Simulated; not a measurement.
## The self-interstitial O_i (4-fold void) in SnO2 (P4_2/mnm) at charge 0

One charge state (0) of a self-interstitial in SnO2 (P4_2/mnm), run in a cell of 72 host atoms with 1 O put in.

Method: plane-wave PAW DFT, PBEsol; relaxation and single points of a defect supercell.

## 1. The starting structure

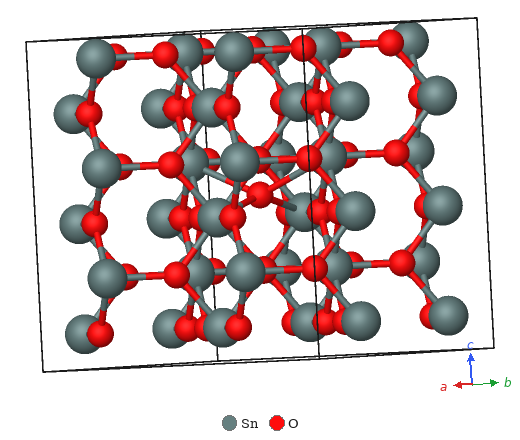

Start, viewed slightly off an axis; tin teal, oxygen red. Some periodic images of atoms are drawn too.

The cell holds 73 atoms: 24 Sn and 49 O. Cell: a = 9.537 Å, b = 9.538 Å, c = 9.634 Å, α = 90.0°, β = 90.0°, γ = 90.0°. It derives from SnO2 (space group P4_2/mnm). Nearest the centre at fractional (0.250, 0.000, 0.727): O73 at 0.00 Å, O15 at 1.82 Å, O36 at 1.82 Å, O35 at 2.01 Å, O16 at 2.01 Å, Sn14 at 2.45 Å, Sn50 at 2.45 Å, Sn31 at 2.60 Å.

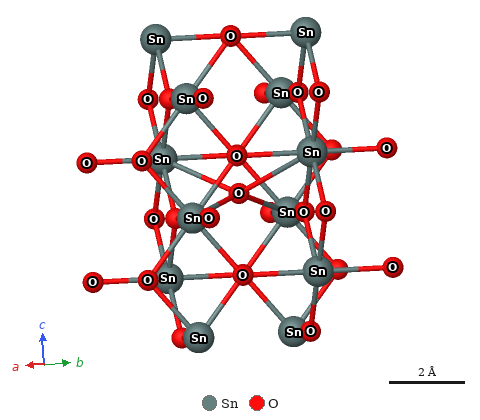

The atoms within 5 Å of the centre.

Coordinates:

```xyz
73
Lattice="9.5366 0.0000 0.0000 0.0000 9.5379 0.0000 0.0000 0.0000 9.6341" Properties=species:S:1:pos:R:3 pbc="T T T"
Sn    2.3841    2.3845    1.6057
Sn    0.0000    0.0000    0.0000
O     1.4603    1.4609    0.0000
O     3.8444    0.9235    1.6057
O     0.9239    3.8454    1.6057
O     3.3080    3.3080    0.0000
Sn    2.3841    2.3845    4.8171
Sn    0.0000    0.0000    3.2114
O     1.4603    1.4609    3.2114
O     3.8444    0.9235    4.8171
O     0.9239    3.8454    4.8171
O     3.3080    3.3080    3.2114
Sn    2.3841    2.3845    8.0284
Sn    0.0000    0.0000    6.4228
O     1.4603    1.4609    6.4228
O     3.8444    0.9235    8.0284
O     0.9239    3.8454    8.0284
O     3.3080    3.3080    6.4228
Sn    2.3841    7.1534    1.6057
Sn    0.0000    4.7689    0.0000
O     1.4603    6.2299    0.0000
O     3.8444    5.6925    1.6057
O     0.9239    8.6143    1.6057
O     3.3080    8.0770    0.0000
Sn    2.3841    7.1534    4.8171
Sn    0.0000    4.7689    3.2114
O     1.4603    6.2299    3.2114
O     3.8444    5.6925    4.8171
O     0.9239    8.6143    4.8171
O     3.3080    8.0770    3.2114
Sn    2.3841    7.1534    8.0284
Sn    0.0000    4.7689    6.4228
O     1.4603    6.2299    6.4228
O     3.8444    5.6925    8.0284
O     0.9239    8.6143    8.0284
O     3.3080    8.0770    6.4228
Sn    7.1524    2.3845    1.6057
Sn    4.7683    0.0000    0.0000
O     6.2286    1.4609    0.0000
O     8.6127    0.9235    1.6057
O     5.6921    3.8454    1.6057
O     8.0763    3.3080    0.0000
Sn    7.1524    2.3845    4.8171
Sn    4.7683    0.0000    3.2114
O     6.2286    1.4609    3.2114
O     8.6127    0.9235    4.8171
O     5.6921    3.8454    4.8171
O     8.0763    3.3080    3.2114
Sn    7.1524    2.3845    8.0284
Sn    4.7683    0.0000    6.4228
O     6.2286    1.4609    6.4228
O     8.6127    0.9235    8.0284
O     5.6921    3.8454    8.0284
O     8.0763    3.3080    6.4228
Sn    7.1524    7.1534    1.6057
Sn    4.7683    4.7689    0.0000
O     6.2286    6.2299    0.0000
O     8.6127    5.6925    1.6057
O     5.6921    8.6143    1.6057
O     8.0763    8.0770    0.0000
Sn    7.1524    7.1534    4.8171
Sn    4.7683    4.7689    3.2114
O     6.2286    6.2299    3.2114
O     8.6127    5.6925    4.8171
O     5.6921    8.6143    4.8171
O     8.0763    8.0770    3.2114
Sn    7.1524    7.1534    8.0284
Sn    4.7683    4.7689    6.4228
O     6.2286    6.2299    6.4228
O     8.6127    5.6925    8.0284
O     5.6921    8.6143    8.0284
O     8.0763    8.0770    6.4228
O     2.3841    0.0000    7.0045
```

Screening for the image-charge correction: ε∞ = (4.60, 4.60, 4.91), ε0 = (13.48, 13.48, 10.41), from a response run on this crystal (DFPT, PBEsol) at that run's own cell.

The cell's shortest repeat is 9.5 Å.

## 2. Relaxation, PBEsol

Each atom starts 0.05 Å or so off its site in a random direction: a symmetric start keeps its symmetry, and would miss off-centre moves and Jahn–Teller distortions. Forces are taken at one point at (¼, ¼, ¼).

Input file q0.relax/input.yaml:

```yaml
crystal:
  lattice:
    - [4.76829321, 0.0, 0.0]
    - [0.0, 4.76893569, 0.0]
    - [0.0, 0.0, 3.21137958]
  atoms:
    - { symbol: Sn, position: [0.5, 0.5, 0.5] }
    - { symbol: Sn, position: [0.0, 0.0, 0.0] }
    - { symbol: O, position: [0.3062512, 0.30634092, 0.0] }
    - { symbol: O, position: [0.8062512, 0.19365908, 0.5] }
    - { symbol: O, position: [0.1937488, 0.80634092, 0.5] }
    - { symbol: O, position: [0.6937488, 0.69365908, 0.0] }
  supercell: [2, 2, 3]
  defects: [{ interstitial: { symbol: O, position: [0.25, 0.0, 0.727055] } }]
basis:
  ecutwfc: 420
  xc_grid: 2
hamiltonian:
  xc: pbesol
  pseudopotentials: { kind: paw, paw: { folder: soft_1 }, xc_functional: pbe }
kpoints:
  mp_grid: { grid: [1, 1, 1], shift: [0.25, 0.25, 0.25] }
scf:
  occupations: { method: fixed }
  max_iter: 60
output:
  forces: true
  charged_corrections: { epsilon: [4.6, 4.6, 4.91], static_epsilon: [13.48, 13.48, 10.41] }
relax:
  f_tol: 0.02
  max_steps: 80
  random_displacement: { amplitude: 0.05, seed: 640 }
checkpoint:
  write: "../q0.relax.run"
  compress: false
  write_wavefunctions: true
  write_every: 100000
```

Run with:

```
$ dft run input.yaml --threads 4 --pin off --max-ram 15073MiB --backend cpu --events-out ev --progress --plain --runs-dir out
```

Numbers of over 12 decimals in the logs are rounded to 6 here.

Log:

```text
[... repeated set-up lines and file paths are left out, and long positions are rounded to six places ...]
Engine: dft, aarch64-unknown-linux-gnu
Pseudopotentials: kind: paw
Pseudopotential: Sn, paw, valence charge 14, recommended cutoff 420 eV (normal), soft_1/Sn.paw
Pseudopotential: O, paw, valence charge 6, recommended cutoff 420 eV (normal), soft_1/O.paw
Functional definition: PBEsol
  exchange = pbesol_x
  correlation = pbesol_c
Crystal: 73 atoms, lattice volume = 876.309 Å³
Basis set: ecut = 420 eV, 17113 PW (Γ), exchange–correlation on 128×128×144 points (8 copies of the dense FFT grid, shifted against one another)
Bands: 388, of which v1, the nominal top of the filled ones, is band 315 counted from 1 (314 counted from 0)
Symmetry: 1 space group operations
k-points: 1
Non-local potential: Sn, projectors of the file, l = 0: 2, l = 1: 2, l = 2: 2, l = 3: 1
Non-local potential: O, projectors of the file, l = 0: 2, l = 1: 2, l = 2: 1
PAW form: soft (Blöchl's): semilocal exchange-correlation on the pseudo side does not see the compensation charge
PAW frozen core: Sn, regenerated for the run's functional, and the local potential with it (the file was generated under x = pbe(κ = 0.804, μ = 0.219515), c = pbe(β = 0.066725))
PAW frozen core: O, regenerated for the run's functional, and the local potential with it (the file was generated under x = pbe(κ = 0.804, μ = 0.219515), c = pbe(β = 0.066725))
PAW one-centre angular grid: Sn, 590 points (default); XC on 64 Gauss nodes
PAW one-centre angular grid: O, 110 points (default); XC on 64 Gauss nodes
Initial density: superposition of atomic densities (chi_scale 0.1, normalization cell, long waves kept (reshape's long-wave potential 0.26 eV rms))
Initial wavefunctions: pseudopotential atomic-orbital guess
Functional: x = pbesol(κ = 0.804, μ = 0.123457), c = pbesol(β = 0.046)
SCF iter   1: F=—  HF=-170281.128660 eV  |F-HF|=—  |Δ(HF+E_count)|=         —  Δρ=8.64e-2  dr2=8.42e1  ethr=3.10e-3  ⟨swp⟩=4.0  Hψ=1253  notcnv=0  defer=71
preconditioner: auto → Resta (q_TF=auto, 2.582 Å⁻¹)  ε∞=3.5  [insulator: Δε(μ)=0.214 eV  Ē_g=19.760 eV  n_scr=250 (ndim 8)  ℏωp=31.5 eV  f_vac=0.000  ε∞_Penn≈3.5]
SCF iter   2: F=—  HF=-170280.023143 eV  |F-HF|=—  |Δ(HF+E_count)|=    1.11e0  Δρ=8.80e-2  dr2=8.07e1  ethr=3.10e-3  ⟨swp⟩=3.0  Hψ=888  notcnv=0  defer=71
SCF iter   3: F=—  HF=-170270.844443 eV  |F-HF|=—  |Δ(HF+E_count)|=    9.18e0  Δρ=3.63e-2  dr2=7.09e0  ethr=3.10e-3  ⟨swp⟩=4.0  Hψ=625  notcnv=0  defer=69
SCF iter   4: F=—  HF=-170270.688010 eV  |F-HF|=—  |Δ(HF+E_count)|=   1.56e-1  Δρ=4.12e-2  dr2=1.97e1  ethr=1.13e-3  ⟨swp⟩=3.0  Hψ=621  notcnv=0  defer=69  recentre
SCF iter   5: F=—  HF=-170269.986330 eV  |F-HF|=—  |Δ(HF+E_count)|=   7.02e-1  Δρ=2.01e-2  dr2=3.06e0  ethr=1.13e-3  ⟨swp⟩=3.0  Hψ=618  notcnv=0  defer=71
SCF iter   6: F=—  HF=-170269.593176 eV  |F-HF|=—  |Δ(HF+E_count)|=   3.93e-1  Δρ=7.33e-3  dr2=6.30e-1  ethr=4.86e-4  ⟨swp⟩=2.0  Hψ=569  notcnv=0  defer=71
SCF iter   7: F=—  HF=-170269.528707 eV  |F-HF|=—  |Δ(HF+E_count)|=   6.45e-2  Δρ=2.61e-3  dr2=4.85e-2  ethr=9.99e-5  ⟨swp⟩=2.0  Hψ=469  notcnv=0  defer=71
SCF iter   8: F=—  HF=-170269.530682 eV  |F-HF|=—  |Δ(HF+E_count)|=   1.98e-3  Δρ=2.14e-3  dr2=3.47e-2  ethr=7.70e-6  ⟨swp⟩=3.0  Hψ=618  notcnv=0  defer=71
SCF iter   9: F=—  HF=-170269.528168 eV  |F-HF|=—  |Δ(HF+E_count)|=   2.51e-3  Δρ=6.96e-4  dr2=2.64e-3  ethr=5.51e-6  ⟨swp⟩=2.0  Hψ=517  notcnv=0  defer=71
SCF iter  10: F=—  HF=-170269.529763 eV  |F-HF|=—  |Δ(HF+E_count)|=   1.59e-3  Δρ=2.44e-4  dr2=4.96e-4  ethr=4.19e-7  ⟨swp⟩=2.0  Hψ=517  notcnv=0  defer=68
SCF iter  11: F=—  HF=-170269.529799 eV  |F-HF|=—  |Δ(HF+E_count)|=   3.55e-5  Δρ=9.09e-5  dr2=8.00e-5  ethr=7.88e-8  ⟨swp⟩=2.0  Hψ=463  notcnv=0  defer=68
SCF iter  12: F=—  HF=-170269.529811 eV  |F-HF|=—  |Δ(HF+E_count)|=   1.24e-5  Δρ=7.44e-5  dr2=6.77e-5  ethr=1.27e-8  ⟨swp⟩=2.0  Hψ=467  notcnv=0  defer=68
SCF iter  13: F=—  HF=-170269.529810 eV  |F-HF|=—  |Δ(HF+E_count)|=   6.32e-7  Δρ=3.75e-5  dr2=1.41e-5  ethr=1.07e-8  ⟨swp⟩=2.0  Hψ=467  notcnv=0  defer=68
SCF iter  14: F=-170269.529808 eV  HF=-170269.529810 eV  |F-HF|=1.82e-6  |Δ(HF+E_count)|=   1.48e-7  Δρ=1.89e-5  dr2=3.15e-6  ethr=1.59e-9  ⟨swp⟩=3.0  Hψ=854  notcnv=0
SCF 1 converged in 14 iterations: F = -170269.529808 eV  dr2 = 3.15e-6
  greatest PAW one-centre occupation: 0.997 electrons in one spin orbital (limit 2), on the Sn atom at site 48 (counted from 0), in its partial waves of l = 2
relax step   1: F+E_penalty+E_count = -170269.52980838 eV  Δ(F+E_penalty+E_count) = +0.000e0 eV  max|allowed force component| = 5.526e0 eV/Å  Δτ_max = 0.0000 Å  (14 SCF iters, dr2 threshold 1.00e-5 eV, accepted)
[... the SCF cycles and remarks between the steps are left out from here to the last step ...]
relax step   2: F+E_penalty+E_count = -170272.57047883 eV  Δ(F+E_penalty+E_count) = -3.041e0 eV  max|allowed force component| = 3.138e0 eV/Å  Δτ_max = 0.1949 Å  (7 SCF iters, dr2 threshold 1.00e-4 eV, accepted)
relax step   3: F+E_penalty+E_count = -170273.66892905 eV  Δ(F+E_penalty+E_count) = -1.098e0 eV  max|allowed force component| = 7.032e-1 eV/Å  Δτ_max = 0.1966 Å  (7 SCF iters, dr2 threshold 1.00e-4 eV, accepted)
relax step   4: F+E_penalty+E_count = -170273.98966134 eV  Δ(F+E_penalty+E_count) = -3.207e-1 eV  max|allowed force component| = 5.758e-1 eV/Å  Δτ_max = 0.2000 Å  (8 SCF iters, dr2 threshold 3.09e-5 eV, accepted)
relax step   5: F+E_penalty+E_count = -170274.03338442 eV  Δ(F+E_penalty+E_count) = -4.372e-2 eV  max|allowed force component| = 3.470e-1 eV/Å  Δτ_max = 0.0321 Å  (6 SCF iters, dr2 threshold 2.07e-5 eV, accepted)
relax step   6: F+E_penalty+E_count = -170274.09921969 eV  Δ(F+E_penalty+E_count) = -6.584e-2 eV  max|allowed force component| = 1.028e0 eV/Å  Δτ_max = 0.2000 Å  (7 SCF iters, dr2 threshold 4.37e-5 eV, accepted)
relax step   7: F+E_penalty+E_count = -170274.19692258 eV  Δ(F+E_penalty+E_count) = -9.770e-2 eV  max|allowed force component| = 1.372e0 eV/Å  Δτ_max = 0.2000 Å  (6 SCF iters, dr2 threshold 1.00e-4 eV, accepted)
relax step   8: F+E_penalty+E_count = -170274.35749709 eV  Δ(F+E_penalty+E_count) = -1.606e-1 eV  max|allowed force component| = 7.742e-1 eV/Å  Δτ_max = 0.1931 Å  (6 SCF iters, dr2 threshold 1.00e-4 eV, accepted)
relax step   9: F+E_penalty+E_count = -170274.02702445 eV  Δ(F+E_penalty+E_count) = +3.305e-1 eV  max|allowed force component| = 4.583e0 eV/Å  Δτ_max = 0.1891 Å  (6 SCF iters, dr2 threshold 1.00e-4 eV, rejected (line search))
relax step  10: F+E_penalty+E_count = -170274.47872423 eV  Δ(F+E_penalty+E_count) = -1.212e-1 eV  max|allowed force component| = 2.256e-1 eV/Å  Δτ_max = 0.0945 Å  (10 SCF iters, accepted)
relax step  11: F+E_penalty+E_count = -170274.50113897 eV  Δ(F+E_penalty+E_count) = -2.241e-2 eV  max|allowed force component| = 1.366e-1 eV/Å  Δτ_max = 0.1000 Å  (7 SCF iters, dr2 threshold 4.33e-6 eV, accepted)
relax step  12: F+E_penalty+E_count = -170274.52421960 eV  Δ(F+E_penalty+E_count) = -2.308e-2 eV  max|allowed force component| = 2.699e-1 eV/Å  Δτ_max = 0.1500 Å  (8 SCF iters, dr2 threshold 1.59e-6 eV, accepted)
relax step  13: F+E_penalty+E_count = -170274.55617017 eV  Δ(F+E_penalty+E_count) = -3.195e-2 eV  max|allowed force component| = 6.900e-1 eV/Å  Δτ_max = 0.1951 Å  (6 SCF iters, dr2 threshold 2.67e-5 eV, accepted)
relax step  14: F+E_penalty+E_count = -170274.73302445 eV  Δ(F+E_penalty+E_count) = -1.769e-1 eV  max|allowed force component| = 4.225e-1 eV/Å  Δτ_max = 0.2000 Å  (6 SCF iters, dr2 threshold 1.00e-4 eV, accepted)
relax step  15: F+E_penalty+E_count = -170274.61567120 eV  Δ(F+E_penalty+E_count) = +1.174e-1 eV  max|allowed force component| = 1.845e0 eV/Å  Δτ_max = 0.1951 Å  (6 SCF iters, dr2 threshold 6.70e-5 eV, rejected (line search))
relax step  16: F+E_penalty+E_count = -170274.80155471 eV  Δ(F+E_penalty+E_count) = -6.853e-2 eV  max|allowed force component| = 2.189e-1 eV/Å  Δτ_max = 0.0975 Å  (9 SCF iters, accepted)
relax step  17: F+E_penalty+E_count = -170274.83244118 eV  Δ(F+E_penalty+E_count) = -3.089e-2 eV  max|allowed force component| = 9.654e-2 eV/Å  Δτ_max = 0.1000 Å  (6 SCF iters, dr2 threshold 1.29e-5 eV, accepted)
relax step  18: F+E_penalty+E_count = -170274.83469509 eV  Δ(F+E_penalty+E_count) = -2.254e-3 eV  max|allowed force component| = 2.667e-2 eV/Å  Δτ_max = 0.0350 Å  (6 SCF iters, dr2 threshold 1.81e-6 eV, accepted)
SCF iter   1: F=—  HF=-170274.833669 eV  |F-HF|=—  |Δ(HF+E_count)|=         —  Δρ=2.71e-4  dr2=1.85e-4  ethr=3.60e-7  ⟨swp⟩=4.0  Hψ=864  notcnv=0  defer=71
SCF iter   2: F=—  HF=-170274.833634 eV  |F-HF|=—  |Δ(HF+E_count)|=   3.56e-5  Δρ=1.30e-4  dr2=4.45e-5  ethr=2.94e-8  ⟨swp⟩=2.0  Hψ=735  notcnv=0  defer=69
SCF iter   3: F=—  HF=-170274.834765 eV  |F-HF|=—  |Δ(HF+E_count)|=   1.13e-3  Δρ=6.00e-5  dr2=1.20e-5  ethr=7.07e-9  ⟨swp⟩=2.0  Hψ=634  notcnv=0  defer=69
SCF iter   4: F=—  HF=-170274.834764 eV  |F-HF|=—  |Δ(HF+E_count)|=   9.42e-7  Δρ=1.33e-5  dr2=1.08e-6  ethr=1.91e-9  ⟨swp⟩=2.0  Hψ=634  notcnv=0  defer=69
SCF iter   5: F=—  HF=-170274.834764 eV  |F-HF|=—  |Δ(HF+E_count)|=   7.53e-8  Δρ=4.28e-6  dr2=1.38e-7  ethr=1.72e-10  ⟨swp⟩=2.0  Hψ=634  notcnv=0  defer=69
SCF iter   6: F=-170274.834764 eV  HF=-170274.834764 eV  |F-HF|=4.31e-9  |Δ(HF+E_count)|=   1.30e-8  Δρ=1.70e-6  dr2=2.06e-8  ethr=1.59e-11  ⟨swp⟩=4.0  Hψ=1168  notcnv=0
SCF 19 converged in 6 iterations: F = -170274.834764 eV  dr2 = 2.06e-8
relax step  19: F+E_penalty+E_count = -170274.83476408 eV  Δ(F+E_penalty+E_count) = -6.899e-5 eV  max|allowed force component| = 1.163e-2 eV/Å  Δτ_max = 0.0034 Å  (6 SCF iters, accepted)
NSCF: frozen V_eff on 1 k-points
the band table was solved once a step of the walk had ended and its energy, with any forces and stress, was formed, with the checks that follow a solve (1637 applications of the Hamiltonian). They found nothing against the state; [...]
SCF converged after 6 iterations
Free energy (F): -170274.834764 eV
Harris-Foulkes:  -170274.834764 eV  (|F-HF|=4.31e-9)
Internal energy: -170274.834764 eV  (E = F + TS)
E sigma→0 (E₀):  -170274.834764 eV
Fermi energy:    9.205439 eV
--- Per-component energies (eV) ---
  E_band       = -1543.127729
  E_kinetic    = 12356.894478
  E_local      = -38430.104420  (includes V_loc(G=0)·N_el)
  E_nonlocal   = 6126.001133
  E_hartree    = 17399.105265
  E_xc         = -6434.288680
  E_vxc        = -6355.891675  (∫ρ·V_xc dr)
  E_paw        = -110908.098326  (= ΣΔE_a)
  E_vpaw       = -10038.288322  (= ΣTr[D̂ρ^β])
  E_aug_tail   = 0.047391  (compensation charges beyond the density's cutoff)
  E_ewald      = -50392.956861
  E_core_change = 8.565257  (= ΣΔE_core)
  E_smearing   = -0.000000  (= −TS)
  E_closure    = 0.000000  (closes the sum)
  Σ components = -170274.834764   (vs F -170274.834764, Δ=0.00e0)
--- Forces (eV/Å), atoms counted from 1 ---
  atom   1  Sn    -0.00023296    -0.00039628     0.00001834
  atom   2  Sn     0.00160725    -0.00097471    -0.00093054
  [... 10 atoms left out ...]
  atom  13  Sn    -0.00002710     0.00033105    -0.00164219
  atom  14  Sn    -0.00007217     0.00066977    -0.00017297
  atom  15  O      0.00002554    -0.00018122    -0.00040830
  atom  16  O      0.00127950     0.00069364     0.00132913
  [... 12 atoms left out ...]
  atom  29  O     -0.00040249     0.00086467    -0.00063733
  [... 1 atom left out ...]
  atom  31  Sn    -0.00192398    -0.00258025     0.00343597
  [... 3 atoms left out ...]
  atom  35  O     -0.00133879     0.00078438     0.00152211
  atom  36  O      0.01163320    -0.00201118     0.00741580
  [... 13 atoms left out ...]
  atom  50  Sn    -0.00255757    -0.00226768    -0.00076889
  [... 22 atoms left out ...]
  atom  73  O     -0.00214137     0.01034661    -0.00699736
  max |Σ_I F_I| component: 2.51e-5 eV/Å
--- Band table (eV) ---
  k-point 0: bands = ["-12.7067", "-11.7364", "-11.6968", "-11.6809", [... 380 left out ...] "19.9346", "19.9593", "20.0419", "20.0879"]
--- Relaxed structure (19 steps of the walk, 17 accepted, 0 SCFs on fresh bases) ---
  F+E_penalty+E_count = -170274.83476408 eV   max|allowed force component| = 1.163e-2 eV/Å
  atoms:
    - { symbol: Sn, position: [0.247493, 0.249605, 0.167974] }
    - { symbol: Sn, position: [-0.000298, -0.000163, -0.000107] }
    [... 10 atoms left out ...]
    - { symbol: Sn, position: [0.248617, 0.251521, 0.834216] }
    - { symbol: Sn, position: [0.000275, 0.000365, 0.665496] }
    - { symbol: O, position: [0.151042, 0.155880, 0.666030] }
    - { symbol: O, position: [0.401125, 0.096433, 0.832652] }
    [... 12 atoms left out ...]
    - { symbol: O, position: [0.081904, 0.897693, 0.494504] }
    [... 1 atom left out ...]
    - { symbol: Sn, position: [0.242090, 0.741289, 0.843568] }
    [... 3 atoms left out ...]
    - { symbol: O, position: [0.097276, 0.901911, 0.833064] }
    - { symbol: O, position: [0.396649, 0.810613, 0.714145] }
    [... 13 atoms left out ...]
    - { symbol: Sn, position: [0.506093, 0.009366, 0.667950] }
    [... 22 atoms left out ...]
    - { symbol: O, position: [0.308726, -0.100114, 0.621925] }
```

Elapsed: 4.9 min, on 4 threads of Arm Neoverse V2, shared host; peak memory 2.1 GiB; 19 min of CPU time.

Step by step:

```
step  energy less that of the first step (eV)  largest force component (eV/Å)
   1                                   0.0000                          5.5257
   2                                  -3.0407                          3.1381
   3                                  -4.1391                          0.7032
   4                                  -4.4599                          0.5758
   5                                  -4.5036                          0.3470
   6                                  -4.5694                          1.0276
   7                                  -4.6671                          1.3722
   8                                  -4.8277                          0.7742
   9                                  -4.4972                          4.5827
  10                                  -4.9489                          0.2256
  11                                  -4.9713                          0.1366
  12                                  -4.9944                          0.2699
  13                                  -5.0264                          0.6900
  14                                  -5.2032                          0.4225
  15                                  -5.0859                          1.8454
  16                                  -5.2717                          0.2189
  17                                  -5.3026                          0.0965
  18                                  -5.3049                          0.0267
  19                                  -5.3050                          0.0116
```

Relaxation steps 9, 15 were tried and not accepted.

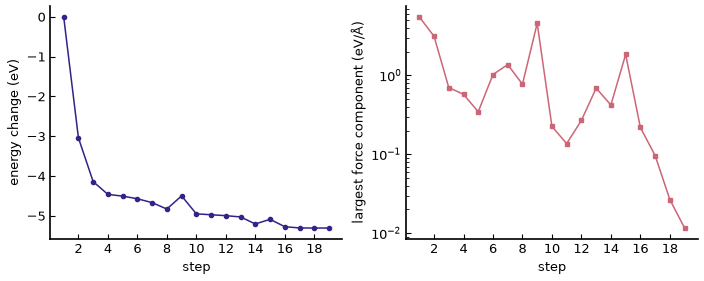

Energy and largest force along the relaxation.

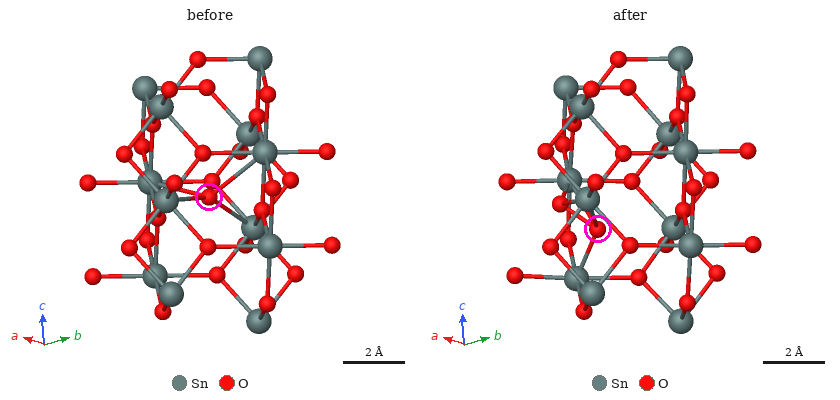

Before and after: the atoms that start within 5 Å of the centre. O73, which moves most, is ringed if it is among them.

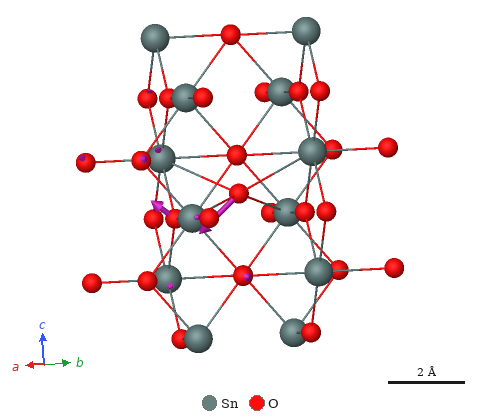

Displacements in the relaxation from the typed sites near the centre, scaled, the mean shift taken out; the longest in the cell stands for 1.50 Å.

The atoms that moved most (Å, from the sites as typed, ahead of the random displacement, the mean shift of all atoms taken out):

```
atom      dx      dy      dz  length
 O73   0.561  -0.952  -1.017   1.502
 O36   0.476  -0.342   0.453   0.741
 O71   0.145   0.160   0.034   0.218
 O10   0.124   0.176  -0.020   0.216
 O29  -0.141  -0.049  -0.058   0.160
 O34  -0.084  -0.112   0.075   0.159
Sn31  -0.074  -0.080   0.094   0.144
Sn25  -0.111  -0.039  -0.077   0.141
```

The largest force component ends at 0.0116 eV/Å, within the tolerance of 0.02 eV/Å. The energy fell by 5.30 eV, counted from the randomly displaced start.

Neighbours of O73 at the end:

```csv
atom,distance (Å)
O36,1.489
Sn25,2.043
Sn50,2.198
O29,2.487
O10,2.583
Sn31,2.693
O33,2.790
O30,2.841
O35,2.864
O15,2.899
O16,2.900
```

Among the atoms that came to bonding distance: O36–O73 1.49 Å (from 1.82).

(Part 1 of 2 ends here.)

[Logs are printed without paths, hosts, clocks, repeated set-up lines and the standing remarks that a program may print on its own settings, such as how far it seeks lower states.]

[Hosts, paths, dates, database ids (printed as entryN), source tags and the programs' standing remarks are cut or masked in the printed files.]

[A defect's name tells the site on which it was built; relaxed atoms can leave that site.]

[For some hosts the program warned that the k-mesh of the response run may be too coarse for force constants and the static dielectric constant; such warnings are not shown here.]
